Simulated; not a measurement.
# NiWO4 (P2/c): from the listed cell to zero pressure, part 4 of 4

Where does the pressure of NiWO4 (P2/c) vanish?

DFT r²SCAN, scalar-relativistic, plane waves, PAW. The steps go on from the part before.

**5. A new volume, run 4**

File input.yaml:

```yaml
crystal:
  lattice:
    - [4.5821118166, 0.0, 0.0077176562]
    - [0.0, 5.6615143808, 0.0]
    - [0.0056613077, 0.0, 4.9030418006]
  atoms:
    - { symbol: Ni, position: [0.5, 0.6565282818, 0.25], spin: 1.81 }
    - { symbol: Ni, position: [0.5, 0.3434717182, 0.75], spin: 1.81 }
    - { symbol: W, position: [0.0, 0.1801689162, 0.25] }
    - { symbol: W, position: [0.0, 0.8198310838, 0.75] }
    - { symbol: O, position: [0.2211714057, 0.1087337063, 0.9308410237] }
    - { symbol: O, position: [0.7788285943, 0.1087337063, 0.5691589763] }
    - { symbol: O, position: [0.7788285943, 0.8912662937, 0.0691589763] }
    - { symbol: O, position: [0.2211714057, 0.8912662937, 0.4308410237] }
    - { symbol: O, position: [0.2590587669, 0.3782421375, 0.4050565047] }
    - { symbol: O, position: [0.7409412331, 0.3782421375, 0.0949434953] }
    - { symbol: O, position: [0.7409412331, 0.6217578625, 0.5949434953] }
    - { symbol: O, position: [0.2590587669, 0.6217578625, 0.9050565047] }
basis:
  ecutwfc: 500
  ecutrho_ratio: 4
kpoints:
  mp_grid: { grid: [6, 4, 6] }
hamiltonian:
  xc: r2scan
scf:
  occupations: { method: gaussian, width: 0.05 }
output:
  forces: true
  stress: true
  eigenvalues: true
  populations: true
magnetization:
  spin_polarized: true
relax:
  f_tol: 0.01
  max_steps: 40
  cell: { stress_tol: 0.1, fix: [volume] }
```

Run with:

```bash
$ dft run input.yaml --threads 8 --pin off --max-ram 22528MiB --backend cpu --events-out ev --progress --plain --runs-dir out
```

The log of the run:

```text
Warning: RAYON_NUM_THREADS=8 ignored (pool sized by the plan → 8); use --threads N
Engine: dft, x86_64-unknown-linux-gnu
Pseudopotentials: kind: paw
Pseudopotential: Ni, paw, valence charge 18, recommended cutoff 500 eV (meta_gga), Ni.paw
Pseudopotential: W, paw, valence charge 14, recommended cutoff 500 eV (meta_gga), W.paw
Pseudopotential: O, paw, valence charge 6, recommended cutoff 500 eV (meta_gga), O.paw
Functional definition: r2SCAN
  parameter k0 = 0.174
  parameter k1 = 0.065
  parameter a1 = 4.9479
  exchange = r2scan_x(k0 = k0, k1 = k1, a1 = a1)
  correlation = r2scan_c
Crystal: 12 atoms, lattice volume = 127.193 Å³
Basis set: ecut = 500 eV, 3201 PW (Γ), exchange–correlation on 144×180×144 points (64 copies of the dense FFT grid, shifted against one another)
Bands: 70, of which v1, the nominal top of the filled ones, is band 56 counted from 1 (55 counted from 0)
Symmetry: 4 space group operations
Space group: P2/c (ITA 13), of the structure as read, at distance tolerance 5.0e-5 Å
Magnetic group: BNS 13.65 (UNI 72), of the structure as read, at distance tolerance 5.0e-5 Å
k-points: 60 of 144
Non-local potential: Ni, projectors of the file, l = 0: 3, l = 1: 2, l = 2: 3, l = 3: 1
Non-local potential: W, projectors of the file, l = 0: 3, l = 1: 2, l = 2: 2, l = 3: 1
Non-local potential: O, projectors of the file, l = 0: 2, l = 1: 2, l = 2: 1
PAW form: soft (Blöchl's): semilocal exchange-correlation on the pseudo side does not see the compensation charge
PAW frozen core: Ni, regenerated for the run's functional (the file was generated under x = pbe(κ = 0.804, μ = 0.2195149727645171), c = pbe(β = 0.06672455060314922))
PAW frozen core: W, regenerated for the run's functional (the file was generated under x = pbe(κ = 0.804, μ = 0.2195149727645171), c = pbe(β = 0.06672455060314922))
PAW frozen core: O, regenerated for the run's functional (the file was generated under x = pbe(κ = 0.804, μ = 0.2195149727645171), c = pbe(β = 0.06672455060314922))
PAW one-centre angular grid: Ni, 590 points (default); XC on 160 Gauss nodes
PAW one-centre angular grid: W, 590 points (default); XC on 160 Gauss nodes
PAW one-centre angular grid: O, 302 points (default); XC on 160 Gauss nodes
Initial density: superposition of atomic densities (chi_scale 0.1, normalization cell, long waves kept (reshape's long-wave potential 0.12 eV rms))
Starting moments: Σ|m| = 3.62 μB on 2 of 12 sites
Initial wavefunctions: pseudopotential atomic-orbital guess
Functional: x = r2scan, c = r2scan; τ floored in thin density (d = 2e-4 eV/Å³)
SCF iter   1: F=—  HF=-37042.423816 eV  |F-HF|=—  |Δ(HF+E_count)|=         —  Δρ=1.41e-1 (↑9.81e-2 ↓1.41e-1)  dr2=7.13e1  dr2_τ=4.26e-1  dr2_m=1.51e0  M=3.974 μB ∫|m|=3.977 μB  β_m=1.00  ethr=3.10e-3  ⟨swp⟩=6.0  Hψ=29827  notcnv=0  defer=24
Mixer restart at iter 1: flushing history
preconditioner: auto → Kerker (q_TF=auto, 2.671 Å⁻¹)  [metal: Δε(μ)=0.033 eV  Ē_g=13.123 eV  σ=0.050 eV  W_gap=0.34  n_scr=38 (ndim 8)  ℏωp=29.4 eV  f_vac=0.001  D(μ)=1.48/eV (n_scr^D=6)]
spin=Collinear: Kerker preconditioning applied to the charge; magnetization (m = ρ↑ − ρ↓) channel mixes plain (no charge-response kernel on spin).
SCF iter   2: F=—  HF=-37037.436915 eV  |F-HF|=—  |Δ(HF+E_count)|=    4.99e0  Δρ=6.46e-2 (↑6.46e-2 ↓4.67e-2)  dr2=2.06e1  dr2_τ=1.32e-1  dr2_m=5.22e-1  M=4.000 μB ∫|m|=4.163 μB  β_m=1.00  ethr=3.10e-3  ⟨swp⟩=3.4  Hψ=18383  notcnv=0  defer=790  κ⁻¹=1.0e0(r=1)
preconditioner: auto → Resta (q_TF=auto, 2.671 Å⁻¹)  ε∞=6.4  [insulator: Δε(μ)=0.761 eV  Ē_g=12.634 eV  σ=0.050 eV  W_gap=1.00  n_scr=38 (ndim 8)  ℏωp=29.4 eV  f_vac=0.001  D(μ)=0.00/eV (n_scr^D=0)  ε∞_Penn≈6.4]
spin=Collinear: Resta preconditioning applied to the charge; magnetization (m = ρ↑ − ρ↓) channel mixes plain (no charge-response kernel on spin).
SCF iter   3: F=—  HF=-37036.006017 eV  |F-HF|=—  |Δ(HF+E_count)|=    1.43e0  Δρ=2.51e-2 (↑2.49e-2 ↓2.51e-2)  dr2=3.31e0  dr2_τ=4.99e-2  dr2_m=7.44e-2  M=4.000 μB ∫|m|=4.204 μB  β_m=1.00  ethr=3.10e-3  ⟨swp⟩=3.0  Hψ=17532  notcnv=0  defer=1080  κ⁻¹=1.6e-1(r=2)
SCF iter   4: F=—  HF=-37036.324416 eV  |F-HF|=—  |Δ(HF+E_count)|=   3.18e-1  Δρ=1.75e-2 (↑1.75e-2 ↓1.50e-2)  dr2=9.22e-1  dr2_τ=1.10e-2  dr2_m=7.71e-3  M=4.000 μB ∫|m|=4.170 μB  β_m=1.00  ethr=2.96e-3  ⟨swp⟩=2.3  Hψ=10005  notcnv=0  defer=1080  κ⁻¹=1.0e-2(r=3)
SCF iter   5: F=—  HF=-37036.643322 eV  |F-HF|=—  |Δ(HF+E_count)|=   3.19e-1  Δρ=1.05e-2 (↑6.63e-3 ↓1.05e-2)  dr2=1.89e-1  dr2_τ=2.49e-3  dr2_m=1.19e-2  M=4.000 μB ∫|m|=4.136 μB  β_m=1.00  ethr=8.23e-4  ⟨swp⟩=2.9  Hψ=14771  notcnv=0  defer=1017  κ⁻¹=3.2e-3(r=4)
SCF iter   6: F=—  HF=-37036.857562 eV  |F-HF|=—  |Δ(HF+E_count)|=         —  Δρ=8.55e-3 (↑3.67e-3 ↓8.55e-3)  dr2=1.25e-1  dr2_τ=6.52e-4  dr2_m=9.32e-3  M=4.000 μB ∫|m|=4.125 μB  β_m=1.00  ethr=1.68e-4  ⟨swp⟩=3.2  Hψ=15516  notcnv=0  defer=927
Mixer restart at iter 6: flushing history
SCF iter   7: F=—  HF=-37036.879560 eV  |F-HF|=—  |Δ(HF+E_count)|=   2.20e-2  Δρ=5.03e-3 (↑4.12e-3 ↓5.03e-3)  dr2=7.74e-2  dr2_τ=4.40e-4  dr2_m=3.40e-4  M=4.000 μB ∫|m|=4.123 μB  β_m=1.00  ethr=1.11e-4  ⟨swp⟩=2.1  Hψ=9262  notcnv=0  defer=897  κ⁻¹=1.0e0(r=1)
SCF iter   8: F=—  HF=-37036.909497 eV  |F-HF|=—  |Δ(HF+E_count)|=   2.99e-2  Δρ=1.76e-3 (↑1.76e-3 ↓1.59e-3)  dr2=1.22e-2  dr2_τ=1.27e-4  dr2_m=4.47e-5  M=4.000 μB ∫|m|=4.118 μB  β_m=1.00  ethr=6.91e-5  ⟨swp⟩=2.4  Hψ=13658  notcnv=0  defer=898  κ⁻¹=1.1e-1(r=2)
SCF iter   9: F=—  HF=-37036.910279 eV  |F-HF|=—  |Δ(HF+E_count)|=   7.82e-4  Δρ=8.76e-4 (↑7.65e-4 ↓8.76e-4)  dr2=1.45e-3  dr2_τ=3.54e-5  dr2_m=1.09e-5  M=4.000 μB ∫|m|=4.117 μB  β_m=1.00  ethr=1.09e-5  ⟨swp⟩=2.0  Hψ=16462  notcnv=0  defer=897  κ⁻¹=9.8e-3(r=3)
SCF iter  10: F=—  HF=-37036.912059 eV  |F-HF|=—  |Δ(HF+E_count)|=   1.78e-3  Δρ=3.75e-4 (↑3.61e-4 ↓3.75e-4)  dr2=4.19e-4  dr2_τ=4.85e-6  dr2_m=8.38e-7  M=4.000 μB ∫|m|=4.118 μB  β_m=1.00  ethr=1.30e-6  ⟨swp⟩=2.0  Hψ=14011  notcnv=0  defer=900  κ⁻¹=7.5e-4(r=4)
SCF iter  11: F=—  HF=-37036.912544 eV  |F-HF|=—  |Δ(HF+E_count)|=   4.85e-4  Δρ=1.81e-4 (↑1.64e-4 ↓1.81e-4)  dr2=1.74e-4  dr2_τ=1.13e-6  dr2_m=6.50e-7  M=4.000 μB ∫|m|=4.118 μB  β_m=1.00  ethr=3.74e-7  ⟨swp⟩=2.0  Hψ=15243  notcnv=0  defer=900  κ⁻¹=2.4e-4(r=5)
SCF iter  12: F=—  HF=-37036.912508 eV  |F-HF|=—  |Δ(HF+E_count)|=   3.54e-5  Δρ=1.03e-4 (↑9.09e-5 ↓1.03e-4)  dr2=4.44e-5  dr2_τ=1.70e-7  dr2_m=2.06e-7  M=4.000 μB ∫|m|=4.118 μB  β_m=1.00  ethr=1.55e-7  ⟨swp⟩=2.0  Hψ=15119  notcnv=0  defer=902  κ⁻¹=5.6e-5(r=6)
SCF iter  13: F=—  HF=-37036.912564 eV  |F-HF|=—  |Δ(HF+E_count)|=   5.53e-5  Δρ=3.17e-5 (↑3.07e-5 ↓3.17e-5)  dr2=4.55e-6  dr2_τ=5.19e-8  dr2_m=1.30e-7  M=4.000 μB ∫|m|=4.118 μB  β_m=1.00  ethr=3.96e-8  ⟨swp⟩=2.0  Hψ=13654  notcnv=0  defer=901  κ⁻¹=2.3e-5(r=7)
SCF iter  14: F=—  HF=-37036.912566 eV  |F-HF|=—  |Δ(HF+E_count)|=   1.82e-6  Δρ=1.80e-5 (↑1.59e-5 ↓1.80e-5)  dr2=8.17e-7  dr2_τ=1.98e-8  dr2_m=2.13e-8  M=4.000 μB ∫|m|=4.118 μB  β_m=1.00  ethr=4.06e-9  ⟨swp⟩=2.0  Hψ=14208  notcnv=0  defer=901  κ⁻¹=4.4e-6(r=8)
SCF iter  15: F=—  HF=-37036.912567 eV  |F-HF|=—  |Δ(HF+E_count)|=   1.85e-6  Δρ=1.04e-5 (↑1.02e-5 ↓1.04e-5)  dr2=2.65e-7  dr2_τ=4.86e-9  dr2_m=9.79e-9  M=4.000 μB ∫|m|=4.118 μB  β_m=1.00  ethr=7.29e-10  ⟨swp⟩=2.5  Hψ=15874  notcnv=0  defer=901  κ⁻¹=8.8e-7(r=8)
SCF iter  16: F=—  HF=-37036.912568 eV  |F-HF|=—  |Δ(HF+E_count)|=   3.76e-7  Δρ=6.41e-6 (↑4.57e-6 ↓6.41e-6)  dr2=5.98e-8  dr2_τ=9.72e-10  dr2_m=3.55e-9  M=4.000 μB ∫|m|=4.118 μB  β_m=1.00  ethr=2.36e-10  ⟨swp⟩=2.5  Hψ=14366  notcnv=0  defer=901  κ⁻¹=1.2e-6(r=8)
SCF iter  17: F=-37036.912568 eV  HF=-37036.912568 eV  |F-HF|=1.09e-8  |Δ(HF+E_count)|=   6.67e-8  Δρ=3.33e-6 (↑3.17e-6 ↓3.33e-6)  dr2=2.28e-8  dr2_τ=7.62e-10  dr2_m=6.52e-10  M=4.000 μB ∫|m|=4.118 μB  ethr=5.34e-11  ⟨swp⟩=10.5  Hψ=39576  notcnv=0
SCF 1 converged in 17 iterations: F = -37036.912568 eV  dr2 = 2.28e-8
relax step   1: F+E_penalty+E_count = -37036.91256788 eV  Δ(F+E_penalty+E_count) = +0.000e0 eV  max|allowed force component| = 3.562e-2 eV/Å  Δτ_max = 0.0000 Å  P = -0.254 GPa  Ω = 127.193 Å³  fix = [volume]  reactions: volume -0.254 GPa  (17 SCF iters, dr2 threshold 1.00e-7 eV, accepted)
[... 14 lines left out ...]
relax step   2: F+E_penalty+E_count = -37036.91285039 eV  Δ(F+E_penalty+E_count) = -2.825e-4 eV  max|allowed force component| = 1.146e-2 eV/Å  Δτ_max = 0.0017 Å  P = -0.039 GPa  Ω = 127.193 Å³  fix = [volume]  reactions: volume -0.039 GPa  (7 SCF iters, dr2 threshold 7.93e-8 eV, accepted)
[... 10 lines left out ...]
relax step   3: F+E_penalty+E_count = -37036.91286437 eV  Δ(F+E_penalty+E_count) = -1.398e-5 eV  max|allowed force component| = 2.105e-3 eV/Å  Δτ_max = 0.0003 Å  P = +0.005 GPa  Ω = 127.193 Å³  energy of the carried Pulay correction = -2.183e-17 eV  fix = [volume]  reactions: volume +0.005 GPa  (6 SCF iters, dr2 threshold 8.20e-9 eV, accepted)
[... 14 lines left out ...]
relax step   4: F+E_penalty+E_count = -37036.91286171 eV  Δ(F+E_penalty+E_count) = +2.668e-6 eV  max|allowed force component| = 2.103e-3 eV/Å  Δτ_max = 0.0000 Å  P = +0.005 GPa  Ω = 127.193 Å³  fix = [volume]  reactions: volume +0.005 GPa  stress off target by 1.84e-2 GPa on what of the cell is left free  SCF on the basis re-selected at this cell (its energy is not comparable with the rows above)  (10 SCF iters)
basis re-selected at this cell: Δ(F+E_penalty+E_count) = +2.668e-6 eV, ΔP = +0.000 GPa vs the last step (what re-selecting the basis moved, of the pressure what is left beyond the Pulay correction that the steps carried, after the strain that the cell walked since its last selection, with what the two solves' SCF thresholds leave and, on support functions, any second-order correction that the steps lacked; it is no measure of the basis error at this ecutwfc). This SCF's stress stands 1.84e-2 GPa from its target on what of the cell is left free (relax.cell.stress_tol is 1.00e-1 GPa) and its largest allowed force component is 2.10e-3 eV/Å (relax.f_tol is 1.00e-2 eV/Å): within both
an SCF from antiferromagnetic starting moments (-1.81, 1.81, 0.00, 0.00, 0.00, 0.00, 0.00, 0.00, 0.00, 0.00, 0.00, 0.00 Bohr magnetons, atom by atom) was not made, so that it is not known whether that order lies lower: the deck asks for what bars it, or types moments that do (magnetization.spin_polarized, in the input reference, names some of the keys), or the run goes by scf.lower_state_search: light, the default, which as a rule tries one only behind a close that has lost an order of both signs, or on which an open d or half-filled 4f shell of a PAW file has lost a moment that was set nearer to Hund's than to what is left; or, under a Hubbard U, one that names an f shell that the input leaves bare beside given moments, or a larger moment for a shell of low spin that is given one. standard, with a start from the atoms, tries one behind each close (in a relaxation, ahead of its steps or at their end). To set out from that order, type those moments (crystal.atoms[].spin; where shells were raised to Hund's moment, beside crystal.symmetry.detect: false) under scf.lower_state_search: light. The bands of the close that named these starting moments, or of the one ahead of a search that led to it (under cold or Methfessel-Paxton smearing those of the Gaussian ahead of it) read a cost of -0.07 meV for the turn to them, carried on from a small turn (-0.07 by the pairs of d shells alone)
SCF converged after 10 iterations
Stability not checked: this state was not tested for a lower state beside it, because the mixer in use, unlike msr1, does not test its closes by its own steps (another_mixer; see scf.mixing.algorithm and scf.lower_state_search)
Magnetization: 4.0000 μB (58.0000 up, 54.0000 down)
Absolute magnetization: 4.1153 μB (∫|ρ↑−ρ↓|, with the PAW one-centre terms)
Spin contamination: 0.0112 ħ² per cell (⟨S²⟩ above its minimum at these occupations)
Per-site moments (μB) at R_I (Å): [(1.6454307908555164, 0.8384872650982005), (1.6454307908555168, 0.8384872650982), (0.028570807930475308, 0.7430920390485835), (0.028570807930475305, 0.7430920390485833), (0.046583701753731124, 0.785430376474326), (0.04658370175373123, 0.7854303764743253), (0.0465837017537312, 0.7854303764743256), (0.04658370175373129, 0.7854303764743256), (0.06989107742389784, 0.7430920390485835), (0.06989107742389805, 0.7430920390485838), (0.06989107742389775, 0.7430920390485833), (0.06989107742389791, 0.7430920390485833)]
Free energy (F): -37036.912862 eV
Harris-Foulkes:  -37036.912862 eV  (|F-HF|=1.46e-11)
Internal energy: -37036.912862 eV  (E = F + TS)
E sigma→0 (E₀):  -37036.912862 eV
Fermi energy:    11.270836 eV
--- Per-component energies (eV) ---
  E_band       = -1359.652516
  E_kinetic    = 2852.164397
  E_local      = -13339.443744  (includes V_loc(G=0)·N_el)
  E_nonlocal   = 1670.236220
  E_hartree    = 5313.671423
  E_xc         = -1233.788779
  E_vxc        = -1582.704625  (∫ρ·V_xc dr)
  E_paw        = -21757.128484  (= ΣΔE_a)
  E_vpaw       = -1683.000837  (= ΣTr[D̂ρ^β])
  E_aug_tail   = 0.008303  (compensation charges beyond the density's cutoff)
  E_vtau       = 95.744348  (kinetic-family band-sum trace: ∫τ·v_τ [+ j·A + Jᵃ·Aᵃ] dr)
  E_ewald      = -10540.600635
  E_core_change = -2.031562  (= ΣΔE_core)
  E_smearing   = -0.000000  (= −TS)
  E_closure    = 0.000000  (closes the sum)
  Σ components = -37036.912862   (vs F -37036.912862, Δ=0.00e0)
--- Forces (eV/Å), atoms counted from 1 ---
  atom   1  Ni     0.00000000    -0.00130675     0.00000000
  atom   2  Ni    -0.00000000     0.00130675     0.00000000
  atom   3  W      0.00000000     0.00210335     0.00000000
  atom   4  W     -0.00000000    -0.00210335     0.00000000
  atom   5  O     -0.00098091    -0.00011527     0.00106957
  atom   6  O      0.00098091    -0.00011527    -0.00106957
  atom   7  O      0.00098091     0.00011527    -0.00106957
  atom   8  O     -0.00098091     0.00011527     0.00106957
  atom   9  O     -0.00020679     0.00164734    -0.00092614
  atom  10  O      0.00020679     0.00164734     0.00092614
  atom  11  O      0.00020679    -0.00164734     0.00092614
  atom  12  O     -0.00020679    -0.00164734    -0.00092614
  max |Σ_I F_I| component: 4.34e-19 eV/Å
--- Stress (GPa, compression-positive) ---
       -0.000157       0.000000       0.014547
        0.000000       0.012861      -0.000000
        0.014489      -0.000000       0.003557
  P = ⅓ Tr σ = 0.0054 GPa (0.054 kbar)
--- Band table (eV; the first three rows and the last of 120) ---
  k-point 0 ↑: bands = ["-97.6079", "-97.6073", "-66.5927", "-66.5829", "-56.5102", "-56.5048", "-56.4962", "-56.4959", "-56.4812", "-56.4781", "-30.3392", "-30.2962", "-30.2428", "-30.1893", "-30.1533", "-30.1232", "-10.0414", "-8.7769", "-8.6423", "-8.5111", "-8.4981", "-8.3790", "-7.9684", "-7.7580", "3.0826", "3.4732", "3.7677", "3.8235", "4.2928", "4.4407", "4.6829", "4.8788", "5.0269", "5.7350", "5.7558", "6.0850", "6.2624", "6.3312", "6.7855", "6.8983", "7.0112", "7.3719", "7.9195", "7.9896", "8.0234", "8.3551", "8.4094", "8.6184", "8.7499", "8.9019", "8.9026", "9.0410", "9.0790", "9.3055", "9.3361", "9.3821", "9.4560", "10.1875", "13.2425", "13.5953", "13.7487", "13.8799", "14.5123", "14.7327", "16.6908", "17.5776", "18.2839", "18.5454", "18.9151", "21.5603"]
[... 3 lines left out ...]
--- Relaxed structure (3 steps of the walk, 3 accepted, 1 SCFs on fresh bases) ---
  F+E_penalty+E_count = -37036.91286171 eV   max|allowed force component| = 2.103e-3 eV/Å   (the final SCF, on the basis selected at the relaxed cell)
  cell:  # Å, volume = 127.1930 Å³
    - [4.5829657414483025, 1.050143854321167e-19, 0.007244713547975715]
    - [1.2958794159634043e-19, 5.660898455999034, 9.769997753211173e-20]
    - [0.005156937997320342, 8.474070340547622e-20, 4.9026602228019005]
  atoms:
    - { symbol: Ni, position: [0.5, 0.6564795482702451, 0.25] }
    - { symbol: Ni, position: [0.49999999999999994, 0.34352045172975504, 0.7499999999999999] }
    - { symbol: W, position: [0.0, 0.18010071562191363, 0.25] }
    - { symbol: W, position: [-1.0842021724855044e-19, 0.8198992843780866, 0.75] }
    - { symbol: O, position: [0.22084733802881393, 0.10886168152837357, 0.9309451750888368] }
    - { symbol: O, position: [0.7791526619711859, 0.10886168152837357, 0.5690548249111629] }
    - { symbol: O, position: [0.779152661971186, 0.8911383184716266, 0.06905482491116302] }
    - { symbol: O, position: [0.22084733802881396, 0.8911383184716266, 0.430945175088837] }
    - { symbol: O, position: [0.2590213008158945, 0.37801671655530295, 0.404801931926282] }
    - { symbol: O, position: [0.7409786991841054, 0.37801671655530295, 0.09519806807371799] }
    - { symbol: O, position: [0.7409786991841054, 0.6219832834446972, 0.5951980680737181] }
    - { symbol: O, position: [0.2590213008158945, 0.6219832834446972, 0.904801931926282] }
--- Löwdin populations: 12 sites ---
  site symbol       q [e]    m [muB]
     0     Ni     16.7087     1.6308
     1     Ni     16.7087     1.6308
     2      W     12.0722     0.0630
     3      W     12.0722     0.0630
     4      O      6.7638     0.0609
     5      O      6.7638     0.0609
     6      O      6.7638     0.0609
     7      O      6.7638     0.0609
     8      O      6.7200     0.0901
     9      O      6.7200     0.0901
    10      O      6.7200     0.0901
    11      O      6.7200     0.0901
  spilling = 0.004491 (of n_electrons = 112.000000)
```

Wall time 2.4 min (8 threads of Intel Xeon at 2.10GHz (Emerald Rapids), shared host); peak memory 1.8 GiB.

Step by step:

```csv
step,energy from step 1 (meV/atom),largest force component (eV/Å),pressure (GPa),volume (Å³/atom)
1,0.0,0.036,-0.25,10.599
2,0.0,0.011,-0.04,10.599
3,0.0,0.002,0.01,10.599
4,0.0,0.002,0.01,10.599
```

Step 1 is the start. Step 4 repeats the geometry before it on a plane-wave basis chosen anew for the final cell, which leaves the energy as it was.

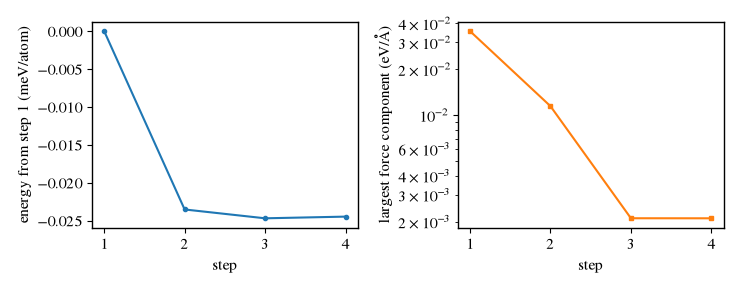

Energy (left) and largest force (right) by step.

Read off: volume 10.599 Å³/atom, pressure 0.01 GPa, mesh gap 1.71 eV, moments in the atoms' spheres Ni 1.65; O 0.07 μB.

**6. The runs together**

```csv
run,functional,volume (Å³/atom),pressure (GPa),energy from the first of its functional (meV/atom),k mesh
1,PBE,10.860,0.19,0.0,4×4×4
2,r2SCAN,10.860,-4.00,0.0,6×4×6
3,r2SCAN,10.571,0.47,-3.3,6×4×6
4,r2SCAN,10.599,0.01,-3.3,6×4×6
```

The functional changes along the chain: a cheaper one finds the volume first.

**7. What came out**

What follows sums up all 4 parts. Changes of volume or cell count from the first structure of part 1.

| quantity | value |
| --- | --- |
| volume | 10.599 Å³/atom |
| pressure | 0.01 GPa |
| conventional cell | a = 4.583 Å, b = 5.661 Å, c = 4.903 Å, α = 90.00°, β = 90.15°, γ = 90.00° |
| gap on the mesh | 1.71 eV |
| moments in the spheres | Ni 1.65; O 0.07 μB |

**Reading.** The volume went from 10.65 to 10.60 Å³/atom (-0.4 %), where 0.01 GPa is left. Only the order of the starting moments is followed; others weren't tried in this session. Spin–orbit coupling is left out, though the cell holds W; in elements this heavy it can shift levels and gaps by tenths of an eV.

The gaps are Kohn-Sham values of a semilocal functional, not quasiparticle or optical gaps. Such gaps usually fall short of the measured ones.
